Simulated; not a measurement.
# AlN: the cost of one run

Program: an electronic-structure code. Level of theory: DFT LDA, scalar-relativistic, plane waves, PAW. These are calculated values, not measurements.

1 further run of the same task is left out (set aside as unsound or not needed).

**1. The system as given**

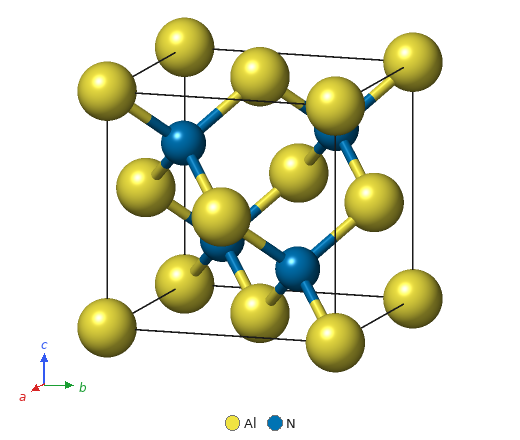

The starting structure, seen slightly off an axis (aluminium yellow, nitrogen blue). Atoms on the faces are drawn again on the opposite ones. The cell drawn here is the conventional one.

Structure file:

```xyz
2
Lattice="0.0000 2.1711 2.1711 2.1711 0.0000 2.1711 2.1711 2.1711 0.0000" Properties=species:S:1:pos:R:3 pbc="T T T"
Al    0.0000    0.0000    0.0000
N     3.2567    3.2567    3.2567
```

It goes back to an entry of the Materials Project, which need not be the stable form.

It is the result of an earlier relaxation at this level (volume 10.23 Å³/atom; gap on the mesh: 3.25 eV).

**2. Relaxing at 9 GPa**

At a set pressure the run lowers the enthalpy E + PV, so the energy alone may rise along the way.

Input file input.yaml:

```yaml
crystal:
  lattice:
    - [0.0, 2.1711406866, 2.1711406866]
    - [2.1711406866, 0.0, 2.1711406866]
    - [2.1711406866, 2.1711406866, 0.0]
  atoms:
    - { symbol: Al, position: [0.0, 0.0, 0.0] }
    - { symbol: "N", position: [0.75, 0.75, 0.75] }
basis:
  ecutwfc: 420
kpoints:
  mp_grid: { grid: [10, 10, 10] }
hamiltonian:
  xc: lda
scf:
  occupations: { method: fixed }
output:
  forces: true
  stress: true
  eigenvalues: true
relax:
  adjacent_minimum: "off"
  f_tol: 0.001
  max_steps: 60
  cell: { stress_tol: 0.02, p_target: 9.0 }
```

Started as:

```sh
$ dft run input.yaml --threads 1 --pin off --max-ram 3072MiB --backend cpu --events-out ev --progress --plain --runs-dir out
```

What time and memory should one allow on 1 thread of Arm Neoverse V1, shared host?

About 9 s, with a peak of 0.26 GiB.
